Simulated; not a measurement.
# Preparing NbPO5 (P4/nmm) as a host crystal, part 3 of 3

Before any defect goes in: NbPO5 (P4/nmm) at rest, and how it screens a charge.

Plane-wave PAW DFT, PBEsol; relaxation of the host's cell and atoms (the session's first sound run).

So far. Step 3 (Dielectric tensors of the host): The principal values of the electronic dielectric tensor are 4.06, 4.22 and 4.22. The principal values of the static dielectric tensor are 7.81, 14.19 and 14.19.

**5. Defect free supercell relaxed from displaced atoms**

This step: plane-wave PAW DFT, PBEsol; relaxation of the defect-free supercell from random displacements, a test of the host's stability.

Contents of pristine.rattled/input.yaml:

```yaml
crystal:
  lattice:
    - [0.0, 6.448344443, 4.0730391254]
    - [6.448344443, 0.0, 4.0730391254]
    - [6.448344443, 6.448344443, 0.0]
  atoms:
    - { symbol: Nb, position: [0.3607069403, 0.8607069403, 0.6392930597] }
    - { symbol: Nb, position: [0.8607069403, 0.3607069403, 0.1392930597] }
    - { symbol: Nb, position: [0.1392930597, 0.6392930597, 0.3607069403] }
    - { symbol: Nb, position: [0.6392930597, 0.1392930597, 0.8607069403] }
    - { symbol: P, position: [0.25, 0.25, 0.75] }
    - { symbol: P, position: [0.75, 0.75, 0.25] }
    - { symbol: P, position: [0.25, 0.25, 0.25] }
    - { symbol: P, position: [0.75, 0.75, 0.75] }
    - { symbol: O, position: [0.2606104785, 0.4556941638, 0.5443058362] }
    - { symbol: O, position: [0.7606104785, 0.9556941638, 0.0443058362] }
    - { symbol: O, position: [0.4556941638, 0.2606104785, 0.7393895215] }
    - { symbol: O, position: [0.9556941638, 0.7606104785, 0.2393895215] }
    - { symbol: O, position: [0.3564494141, 0.8564494141, 0.1435505859] }
    - { symbol: O, position: [0.8564494141, 0.3564494141, 0.6435505859] }
    - { symbol: O, position: [0.1435505859, 0.6435505859, 0.8564494141] }
    - { symbol: O, position: [0.6435505859, 0.1435505859, 0.3564494141] }
    - { symbol: O, position: [0.2606104785, 0.4556941638, 0.2393895215] }
    - { symbol: O, position: [0.7606104785, 0.9556941638, 0.7393895215] }
    - { symbol: O, position: [0.4556941638, 0.2606104785, 0.0443058362] }
    - { symbol: O, position: [0.9556941638, 0.7606104785, 0.5443058362] }
    - { symbol: O, position: [0.0443058362, 0.2393895215, 0.9556941638] }
    - { symbol: O, position: [0.5443058362, 0.7393895215, 0.4556941638] }
    - { symbol: O, position: [0.0443058362, 0.2393895215, 0.2606104785] }
    - { symbol: O, position: [0.5443058362, 0.7393895215, 0.7606104785] }
    - { symbol: O, position: [0.2393895215, 0.0443058362, 0.4556941638] }
    - { symbol: O, position: [0.7393895215, 0.5443058362, 0.9556941638] }
    - { symbol: O, position: [0.2393895215, 0.0443058362, 0.7606104785] }
    - { symbol: O, position: [0.7393895215, 0.5443058362, 0.2606104785] }
basis:
  ecutwfc: 420
  xc_grid: 2
hamiltonian:
  xc: pbesol
kpoints:
  mp_grid: { grid: [1, 1, 1] }
scf:
  occupations: { method: fermi_dirac, width: 0.01 }
  max_iter: 80
output:
  forces: true
relax:
  f_tol: 0.01
  max_steps: 120
  random_displacement: { amplitude: 0.08, seed: 4833 }
```

Run with:

```
$ dft run input.yaml --threads 8 --pin off --max-ram 14131MiB --backend cpu --events-out ev --progress --plain --runs-dir out
```

Numbers of over 12 decimals in the logs are rounded to 6 here.

Log:

```text
[...]
Crystal: 28 atoms, lattice volume = 338.723 Å³
Basis set: ecut = 420 eV, 6633 PW (Γ), exchange–correlation on 108×108×128 points (8 copies of the dense FFT grid, shifted against one another)
Bands: 124, of which v1, the nominal top of the filled ones, is band 96 counted from 1 (95 counted from 0)
Symmetry: 1 space group operations
k-points: 1
[...]
SCF iter   1: F=—  HF=-32176.312815 eV  |F-HF|=—  |Δ(HF+E_count)|=         —  Δρ=1.70e-2  dr2=8.11e-1  ethr=1.77e-3  ⟨swp⟩=6.0  Hψ=564  notcnv=0  defer=13
[...]
SCF iter   9: F=-32176.122478 eV  HF=-32176.122478 eV  |F-HF|=1.76e-7  |Δ(HF+E_count)|=   1.22e-6  Δρ=1.07e-5  dr2=4.39e-7  ethr=1.30e-9  ⟨swp⟩=5.0  Hψ=387  notcnv=0
SCF 1 converged in 9 iterations: F = -32176.122478 eV  dr2 = 4.39e-7
[...]
relax step   1: F+E_penalty+E_count = -32176.12247823 eV  Δ(F+E_penalty+E_count) = +0.000e0 eV  max|allowed force component| = 4.922e0 eV/Å  Δτ_max = 0.0000 Å  (9 SCF iters, dr2 threshold 2.50e-6 eV, accepted)
[...]
relax step   2: F+E_penalty+E_count = -32177.59213362 eV  Δ(F+E_penalty+E_count) = -1.470e0 eV  max|allowed force component| = 3.002e0 eV/Å  Δτ_max = 0.1165 Å  (8 SCF iters, dr2 threshold 1.00e-4 eV, accepted)
relax step   3: F+E_penalty+E_count = -32178.39312340 eV  Δ(F+E_penalty+E_count) = -8.010e-1 eV  max|allowed force component| = 1.989e-1 eV/Å  Δτ_max = 0.1052 Å  (8 SCF iters, dr2 threshold 1.00e-4 eV, accepted)
relax step   4: F+E_penalty+E_count = -32178.40917759 eV  Δ(F+E_penalty+E_count) = -1.605e-2 eV  max|allowed force component| = 2.070e-2 eV/Å  Δτ_max = 0.0507 Å  (7 SCF iters, dr2 threshold 2.47e-6 eV, accepted)
SCF iter   1: F=—  HF=-32178.409619 eV  |F-HF|=—  |Δ(HF+E_count)|=         —  Δρ=6.29e-4  dr2=6.17e-4  ethr=2.93e-6  ⟨swp⟩=4.0  Hψ=281  notcnv=0  defer=20
[...]
SCF iter   7: F=-32178.409462 eV  HF=-32178.409462 eV  |F-HF|=5.92e-9  |Δ(HF+E_count)|=   8.46e-9  Δρ=3.09e-6  dr2=3.55e-8  ethr=5.21e-11  ⟨swp⟩=5.0  Hψ=373  notcnv=0
SCF 5 converged in 7 iterations: F = -32178.409462 eV  dr2 = 3.55e-8
relax step   5: F+E_penalty+E_count = -32178.40946212 eV  Δ(F+E_penalty+E_count) = -2.845e-4 eV  max|allowed force component| = 2.890e-3 eV/Å  Δτ_max = 0.0064 Å  (7 SCF iters, accepted)
SCF converged after 7 iterations
Free energy (F): -32178.409462 eV
[...]
Internal energy: -32178.409462 eV  (E = F + TS)
E sigma→0 (E₀):  -32178.409462 eV
Fermi energy:    7.338987 eV
[...]
--- Forces (eV/Å), atoms counted from 1 ---
  atom   1  Nb     0.00011697    -0.00041896    -0.00094166
  atom   2  Nb    -0.00038719     0.00029239    -0.00081443
  atom   3  Nb    -0.00004846    -0.00017199     0.00109343
  atom   4  Nb    -0.00024161     0.00014227     0.00126621
  atom   5  P      0.00012577     0.00020869    -0.00016947
  atom   6  P      0.00032426    -0.00000840     0.00079193
  atom   7  P     -0.00055594    -0.00020086    -0.00003987
  atom   8  P     -0.00014316    -0.00047786    -0.00034569
  atom   9  O      0.00024691     0.00194409     0.00060306
  atom  10  O      0.00016501     0.00149711     0.00066318
  atom  11  O      0.00004734    -0.00126301     0.00023527
  atom  12  O      0.00057164    -0.00155368     0.00091095
  atom  13  O      0.00009723     0.00029864    -0.00288977
  atom  14  O     -0.00051232    -0.00025942    -0.00268571
  atom  15  O     -0.00014570    -0.00052292     0.00244165
  atom  16  O      0.00004842     0.00013079     0.00281219
  atom  17  O     -0.00150731    -0.00017016     0.00086096
  atom  18  O     -0.00146591     0.00051983     0.00061697
  atom  19  O      0.00128937    -0.00021556     0.00103051
  atom  20  O      0.00183622     0.00033909     0.00048791
  atom  21  O     -0.00172413    -0.00025141    -0.00130345
  atom  22  O     -0.00117263     0.00049896    -0.00091125
  atom  23  O     -0.00002352     0.00135828    -0.00016307
  atom  24  O     -0.00008021     0.00133104    -0.00037533
  atom  25  O     -0.00031502    -0.00141220    -0.00041474
  atom  26  O      0.00050068    -0.00171715    -0.00129502
  atom  27  O      0.00112302    -0.00025995    -0.00091131
  atom  28  O      0.00181370     0.00032265    -0.00055359
  max |Σ_I F_I| component: 1.97e-5 eV/Å
--- Relaxed structure (5 steps of the walk, 5 accepted, 0 SCFs on fresh bases) ---
  F+E_penalty+E_count = -32178.40946212 eV   max|allowed force component| = 2.890e-3 eV/Å
  atoms:
    - { symbol: Nb, position: [0.357980, 0.855444, 0.641112] }
    - { symbol: Nb, position: [0.857972, 0.355444, 0.141097] }
    - { symbol: Nb, position: [0.146299, 0.643790, 0.352749] }
    - { symbol: Nb, position: [0.646288, 0.143789, 0.852774] }
    - { symbol: P, position: [0.252172, 0.249651, 0.746907] }
    - { symbol: P, position: [0.752104, 0.749590, 0.246935] }
    - { symbol: P, position: [0.252092, 0.249579, 0.246997] }
    - { symbol: P, position: [0.752175, 0.749648, 0.746882] }
    - { symbol: O, position: [0.261302, 0.454613, 0.541960] }
    - { symbol: O, position: [0.761347, 0.954570, 0.041932] }
    - { symbol: O, position: [0.457161, 0.258902, 0.737671] }
    - { symbol: O, position: [0.957085, 0.758724, 0.237760] }
    - { symbol: O, position: [0.361954, 0.859465, 0.137060] }
    - { symbol: O, position: [0.861940, 0.359464, 0.637160] }
    - { symbol: O, position: [0.142332, 0.639767, 0.856818] }
    - { symbol: O, position: [0.642309, 0.139778, 0.356735] }
    - { symbol: O, position: [0.261339, 0.454563, 0.237769] }
    - { symbol: O, position: [0.761305, 0.954626, 0.737714] }
    - { symbol: O, position: [0.457060, 0.258725, 0.042044] }
    - { symbol: O, position: [0.957139, 0.758894, 0.541870] }
    - { symbol: O, position: [0.047217, 0.240425, 0.951911] }
    - { symbol: O, position: [0.547132, 0.740455, 0.451879] }
    - { symbol: O, position: [0.047105, 0.240422, 0.256188] }
    - { symbol: O, position: [0.547189, 0.740391, 0.756116] }
    - { symbol: O, position: [0.242865, 0.044614, 0.451997] }
    - { symbol: O, position: [0.743055, 0.544670, 0.951815] }
    - { symbol: O, position: [0.243013, 0.044658, 0.756110] }
    - { symbol: O, position: [0.742863, 0.544621, 0.256138] }
```

The job ended after 3.6 s (8 threads of Arm Neoverse V2, shared host; peak memory 0.51 GiB; 21 s of CPU time).

Relaxation path:

| step | energy less that of the first step (eV) | largest force component (eV/Å) |
| --- | --- | --- |
| 1 | 0.0000 | 4.9220 |
| 2 | -1.4697 | 3.0023 |
| 3 | -2.2706 | 0.1989 |
| 4 | -2.2867 | 0.0207 |
| 5 | -2.2870 | 0.0029 |

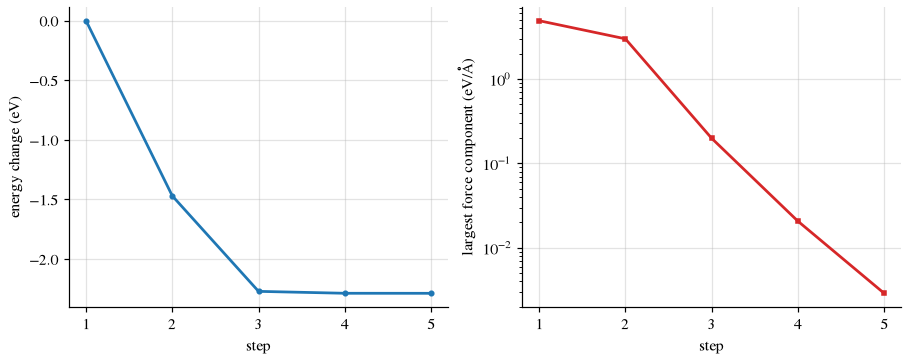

Energy and largest force along the relaxation.

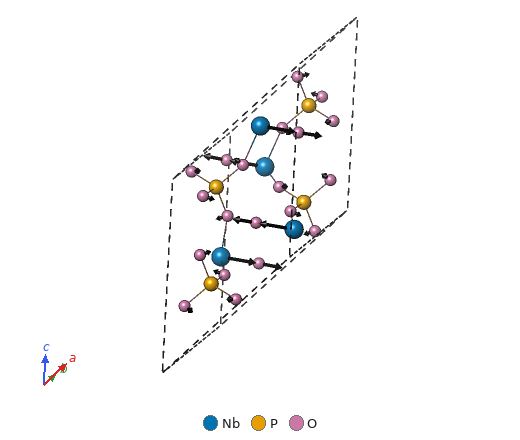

Displacements in the relaxation from the typed sites, exaggerated, the mean shift taken out; the longest in the cell stands for 0.04 Å.

The atoms that moved most (Å, from the sites as typed, ahead of the random displacement, the mean shift of all atoms taken out):

| atom | dx | dy | dz | length |
| --- | --- | --- | --- | --- |
| Nb2 | 0.000 | 0.000 | -0.040 | 0.040 |
| Nb3 | 0.000 | 0.000 | 0.040 | 0.040 |
| Nb1 | 0.000 | 0.000 | -0.040 | 0.040 |
| Nb4 | 0.000 | 0.000 | 0.040 | 0.040 |
| O13 | 0.000 | 0.000 | 0.028 | 0.028 |
| O16 | 0.000 | 0.000 | -0.028 | 0.028 |
| O15 | 0.000 | 0.001 | -0.028 | 0.028 |
| O14 | 0.000 | 0.000 | 0.028 | 0.028 |

Final coordinates:

```xyz
28
Lattice="0.0000 6.4483 4.0730 6.4483 0.0000 4.0730 6.4483 6.4483 0.0000" Properties=species:S:1:pos:R:3 pbc="T T T"
Nb    9.6503    6.4425    4.9423
Nb    3.2019    6.4423    4.9423
Nb    6.4260    3.2180    3.2181
Nb    6.4262    9.6665    3.2180
P     6.4261    6.4424    2.0439
P     6.4259    6.4421    6.1165
P     3.2021    3.2183    2.0433
P     9.6501    9.6664    6.1170
O     6.4262    5.1797    2.9160
O     6.4258    5.1798    6.9890
O     6.4262    7.7047    2.9166
O     6.4257    7.7048    6.9886
O     6.4259    3.2178    4.9749
O     6.4266    9.6667    4.9748
O     9.6505    6.4429    3.1855
O     3.2017    6.4422    3.1855
O     4.4644    3.2184    2.9159
O    10.9128    9.6662    6.9891
O     1.9395    3.2184    2.9154
O     8.3878    9.6661    6.9895
O     7.6886    6.4427    1.1716
O     7.6886    6.4420    5.2444
O     3.2023    1.9557    1.1711
O     9.6500    8.4042    5.2444
O     3.2023    4.4807    1.1709
O     9.6499   10.9291    5.2450
O     5.1636    6.4427    1.1717
O     5.1636    6.4419    5.2440
```

The relaxation ends 82 meV an atom lower than the displaced start, with a largest force component of 0.0029 eV/Å.

**6. Outcome**

```yaml
primitive_cell_vectors_lengths: 6.448, 6.448, 4.073 Å
electronic_dielectric_constant: (4.22, 4.22, 4.06) along x, y and z
static_dielectric_constant: (14.19, 14.19, 7.81) along x, y and z
gap_on_the_k_mesh_of_the_response_run_pbesol: 3.28 eV
symmetric_supercell_less_the_displaced_and_relaxed_one: 0.062 eV
```

In words: Step 5: The energy fell by 2.287 eV from the randomly displaced start; against the sites as typed, Nb2 ends farthest off, by 0.04 Å, once the mean shift is taken out. The displaced cell ends lower than the symmetric single point but keeps its space group (within 0.06 Å): the coarse k-points move the atoms along free coordinates. At these k-points the unrelaxed cell is no safe reference for defect energies. The k-mesh can miss the band edges, so this gap is an upper bound at this level. All at zero temperature.

[Logs are printed without paths, hosts, clocks, repeated set-up lines and the standing remarks that a program may print on its own settings, such as how far it seeks lower states.]

[Hosts, paths, dates, database ids (printed as entryN), source tags and the programs' standing remarks are cut or masked in the printed files.]

[Runs of the host that timed out are not shown.]

[For some hosts the program warned that the k-mesh of the response run may be too coarse for force constants and the static dielectric constant; such warnings are not always shown.]
